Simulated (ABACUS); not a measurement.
Band-structure run of BeTe (part 1 of 2)

BeTe (F-43m, 2 atoms in the cell), computed with Kohn-Sham DFT of a periodic cell, PBEsol, GBRV ultrasoft 1.5 PBE, no spin polarisation (ABACUS 3.10.1).

The structure derives from an entry of the Crystallography Open Database.

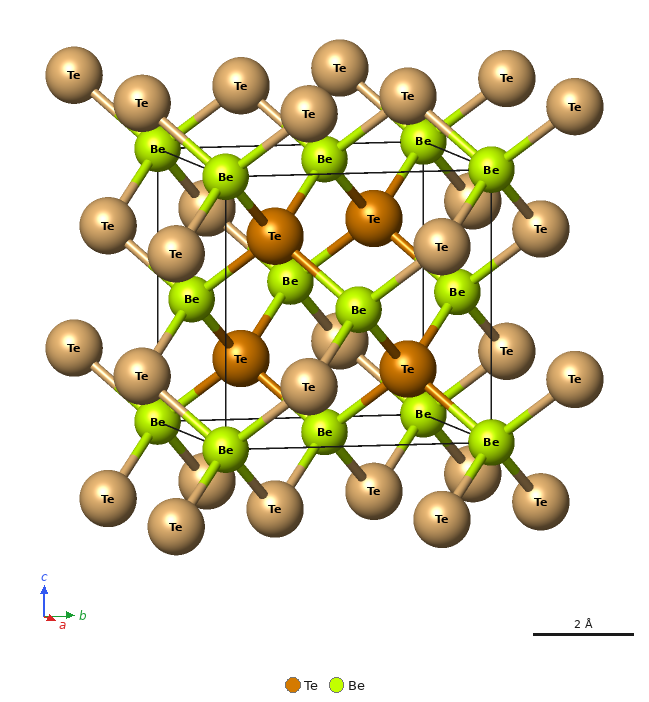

Figure 1. The input geometry (ball-and-stick view of the cell 4 times as large as that of the calculation, set on its symmetry axes, seen slightly off an axis; neighbours outside the cell are drawn fainter). Near neighbours in the crystal (not all of them lie inside the picture): Te has 4 Be at 2.40 Å; Be has 4 Te at 2.40 Å.

## Summary

| quantity | value |
| --- | --- |
| outcome | converged |
| space group (tolerance 0.01 Å) | F-43m (216) |
| electrons treated | 10 |
| free energy | −742.2336 eV |
| Fermi energy of the self-consistent step | 6.798 eV |
| gap on the k-point mesh | 1.68 eV |
| pressure | 2.73 GPa |
| largest force (length of the vector) | under 0.001 eV/Å |
| hardware | 4 threads of Intel Xeon @ 2.50GHz (Skylake/Cascade Lake), 16 GiB of memory available, shared host |

## Input
```
INPUT_PARAMETERS
suffix              BeTe
calculation         scf
basis_type          pw
pseudo_dir          ./
symmetry            1
dft_functional      pbesol
ecutwfc             40
pseudo_rcut         10
nspin               1
nbands              15
ks_solver           dav
smearing_method     fd
smearing_sigma      0.00367493
scf_thr             1e-08
scf_nmax            100
mixing_type         broyden
mixing_beta         0.7
cal_force           1
cal_stress          1
ecutrho             320
out_chg             1
kpar                4
```

## File STRU
```
ATOMIC_SPECIES
Te 127.6000 te_pbe_v1.uspp.F.UPF
Be 9.0122 be_pbe_v1.4.uspp.F.UPF

LATTICE_CONSTANT
1.8897261246

LATTICE_VECTORS
0.0000000000 2.7700000000 2.7700000000
2.7700000000 0.0000000000 2.7700000000
2.7700000000 2.7700000000 0.0000000000

ATOMIC_POSITIONS
Cartesian

Te
0.0
1
4.1550000000 4.1550000000 4.1550000000 1 1 1

Be
0.0
1
0.0000000000 0.0000000000 0.0000000000 1 1 1
```

## File KPT
```
K_POINTS
0
Gamma
6 6 6 0 0 0
```

Run as:
```bash
OMP_NUM_THREADS=1 mpirun -np 4 abacus > log
```

## Output
```
ABACUS v3.10.1

               Atomic-orbital Based Ab-initio Computation at UStc

 ------------------------------------------------------------------------------------

 READING GENERAL INFORMATION
                           global_out_dir = OUT.BeTe/
                           global_in_card = INPUT
                               pseudo_dir = ./
                              orbital_dir =
                                    DSIZE = 4
                                    GSIZE = 1

 READING UNITCELL INFORMATION
                                    ntype = 2
                  lattice constant (Bohr) = 1.88973
              lattice constant (Angstrom) = 1

 READING ATOM TYPE 1
                               atom label = Te
                      L=0, number of zeta = 1
                      L=1, number of zeta = 1
                      L=2, number of zeta = 1
             number of atom for this type = 1

 READING ATOM TYPE 2
                               atom label = Be
                      L=0, number of zeta = 1
                      L=1, number of zeta = 1
                      L=2, number of zeta = 1
             number of atom for this type = 1

                        TOTAL ATOM NUMBER = 2
CARTESIAN COORDINATES ( UNIT =       1.889726124600 Bohr ).
    atom                   x                   y                   z     mag                  vx                  vy                  vz
tauc_Te1            4.1550000000        4.1550000000        4.1550000000  0.0000        0.0000000000        0.0000000000        0.0000000000
tauc_Be1            0.0000000000        0.0000000000        0.0000000000  0.0000        0.0000000000        0.0000000000        0.0000000000

                          Volume (Bohr^3) = 286.857
                             Volume (A^3) = 42.5078

 Lattice vectors: (Cartesian coordinate: in unit of a_0)
                   +0               +2.77               +2.77
                +2.77                  +0               +2.77
                +2.77               +2.77                  +0
 Reciprocal vectors: (Cartesian coordinate: in unit of 2 pi/a_0)
            -0.180505           +0.180505           +0.180505
            +0.180505           -0.180505           +0.180505
            +0.180505           +0.180505           -0.180505
 The esolver type has been set to : ksdft_pw

                PAO radial cut off (Bohr) = 10

 Read in pseudopotential file is te_pbe_v1.uspp.F.UPF
                     pseudopotential type = US
          exchange-correlation functional = PBE
                 nonlocal core correction = 1
                        valence electrons = 6
                                     lmax = 2
                           number of zeta = 2
                     number of projectors = 5
                           L of projector = 0
                           L of projector = 0
                           L of projector = 1
                           L of projector = 1
                           L of projector = 2
 XC functional updated to : pbesol
          exchange-correlation functional = PBESOL
                PAO radial cut off (Bohr) = 10

 Read in pseudopotential file is be_pbe_v1.4.uspp.F.UPF
                     pseudopotential type = US
          exchange-correlation functional = PBE
                 nonlocal core correction = 0
                        valence electrons = 4
                                     lmax = 2
                           number of zeta = 3
                     number of projectors = 6
                           L of projector = 0
                           L of projector = 0
                           L of projector = 0
                           L of projector = 1
                           L of projector = 1
                           L of projector = 2
 XC functional updated to : pbesol
          exchange-correlation functional = PBESOL
     initial pseudo atomic orbital number = 9

 SETUP THE ELECTRONS NUMBER
            electron number of element Te = 6
      total electron number of element Te = 6
            electron number of element Be = 4
      total electron number of element Be = 4
            AUTOSET number of electrons:  = 10
                           occupied bands = 5
                                   NBANDS = 15
                                   NLOCAL = 18

%%%%%%%%%%%%%%%%%%%%%%%%%%%%%%%%%%%%%%%%%%%%%%%%%%%%%%%%%%%%%%%%%%%%%%%%%%%%%%%%%%%%%%%%%%%%%%%%%%%%%%%%%%
 Warning: the number of valence electrons in pseudopotential > 2 for Be: [He] 2s2
 Pseudopotentials with additional electrons can yield (more) accurate outcomes, but may be less efficient.
 If you're confident that your chosen pseudopotential is appropriate, you can safely ignore this warning.
%%%%%%%%%%%%%%%%%%%%%%%%%%%%%%%%%%%%%%%%%%%%%%%%%%%%%%%%%%%%%%%%%%%%%%%%%%%%%%%%%%%%%%%%%%%%%%%%%%%%%%%%%%

 SETUP THE PLANE WAVE BASIS
 energy cutoff for charge/potential (unit:Ry) = 160
            fft grid for charge/potential = [ 30, 30, 30 ]
                        fft grid division = [ 1, 1, 1 ]
        big fft grid for charge/potential = [ 45, 45, 45 ]
                                     nbxx = 91125
                                     nrxx = 27000

 SETUP PLANE WAVES FOR CHARGE/POTENTIAL
                    number of plane waves = 9841
                         number of sticks = 595

 PARALLEL PW FOR CHARGE/POTENTIAL
     PROC   COLUMNS(POT)             PW
        1            595           9841
 --------------- sum -------------------
        1            595           9841
                            number of |g| = 151
                                  max |g| = 14.4339
                                  min |g| = 0

 energy cutoff for dense charge/potential (unit:Ry) = 320
      fft grid for dense charge/potential = [ 45, 45, 45 ]
                                     nrxx = 91125

 SETUP PLANE WAVES FOR dense CHARGE/POTENTIAL
                    number of plane waves = 27725
                         number of sticks = 1213

 PARALLEL PW FOR dense CHARGE/POTENTIAL
     PROC   COLUMNS(POT)             PW
        1           1213          27725
 --------------- sum -------------------
        1           1213          27725
                            number of |g| = 299
                                  max |g| = 28.933
                                  min |g| = 0

----------- Double Check Mixing Parameters Begin ------------
mixing_type: broyden
mixing_beta: 0.7
mixing_gg0: 1
mixing_gg0_min: 0.1
mixing_ndim: 8
----------- Double Check Mixing Parameters End ------------

 LATTICE VECTORS: (CARTESIAN COORDINATE: IN UNIT OF A0)
                   +0               +2.77               +2.77
                +2.77                  +0               +2.77
                +2.77               +2.77                  +0
                       right hand lattice = 1
                                   NORM_A = 3.91737
                                   NORM_B = 3.91737
                                   NORM_C = 3.91737
                           ALPHA (DEGREE) = 60
                           BETA  (DEGREE) = 60
                           GAMMA (DEGREE) = 60

 The lattice vectors have been changed (STRU_SIMPLE.cif)

(for optimal symmetric configuration:)
                             BRAVAIS TYPE = 3
                     BRAVAIS LATTICE NAME = 03. Cubic F (face-centered)
                                    ibrav = 3
                                    IBRAV = 3
                                  BRAVAIS = FACE CENTERED CUBIC
                       LATTICE CONSTANT A = 5.54
Original cell was already a primitive cell.
                        ROTATION MATRICES = 48
              PURE POINT GROUP OPERATIONS = 24
                   SPACE GROUP OPERATIONS = 24
                                       C2 = 3
                                       C3 = 8
                                       C4 = 0
                                       C6 = 0
                                       S1 = 6
                                       S3 = 0
                                       S4 = 6
                                       S6 = 0
                              POINT GROUP = T_d
                                       C2 = 3
                                       C3 = 8
                                       C4 = 0
                                       C6 = 0
                                       S1 = 6
                                       S3 = 0
                                       S4 = 6
                                       S6 = 0
               POINT GROUP IN SPACE GROUP = T_d

 SETUP K-POINTS
                                    nspin = 1
                   Input type of k points = Monkhorst-Pack(Gamma)
                                   nkstot = 216
                       right hand lattice = 1
(for reciprocal lattice: )
                             BRAVAIS TYPE = 2
                     BRAVAIS LATTICE NAME = 02. Cubic I (body-centered)
                                    ibrav = 2
                       right hand lattice = 1
(for k-lattice: )
                             BRAVAIS TYPE = 2
                     BRAVAIS LATTICE NAME = 02. Cubic I (body-centered)
                                    ibrav = 2
                       right hand lattice = 1
                        ROTATION MATRICES = 48
                               nkstot_ibz = 16
K-POINTS REDUCTION ACCORDING TO SYMMETRY
     IBZ    DIRECT_X    DIRECT_Y    DIRECT_Z  WEIGHT  ibz2bz
       1  0.00000000  0.00000000  0.00000000  0.0046       0
       2  0.16666667  0.16666667  0.16666667  0.0370       1
       3  0.33333333  0.33333333  0.33333333  0.0370       2
       4  0.50000000  0.50000000  0.50000000  0.0185       3
       5  0.16666667  0.16666667  0.00000000  0.0278       7
       6  0.33333333  0.33333333  0.16666667  0.1111       8
       7  0.50000000  0.50000000  0.33333333  0.1111       9
       8  0.50000000  0.33333333  0.33333333  0.1111      10
       9  0.33333333  0.16666667  0.16666667  0.0556      11
      10  0.33333333  0.33333333  0.00000000  0.0278      14
      11  0.50000000  0.50000000  0.16666667  0.1111      15
      12 -0.33333333  0.33333333  0.33333333  0.0556      16
      13  0.50000000  0.50000000  0.00000000  0.0139      21
      14  0.50000000  0.33333333  0.16666667  0.1111      51
      15  0.50000000  0.33333333 -0.33333333  0.1111      52
      16  0.50000000  0.33333333 -0.16666667  0.0556      58

                               nkstot now = 16
[... K-POINTS DIRECT COORDINATES: 16 rows ...]

           k-point number in this process = 4
       minimum distributed K point number = 4
[... stars of the k points ...]

[... K-POINTS CARTESIAN COORDINATES: 4 rows ...]

[... K-POINTS DIRECT COORDINATES: 4 rows ...]

 SETUP PLANE WAVES FOR WAVE FUNCTIONS
     energy cutoff for wavefunc (unit:Ry) = 40
              fft grid for wave functions = [ 30, 30, 30 ]
                    number of plane waves = 1471
                         number of sticks = 169
```
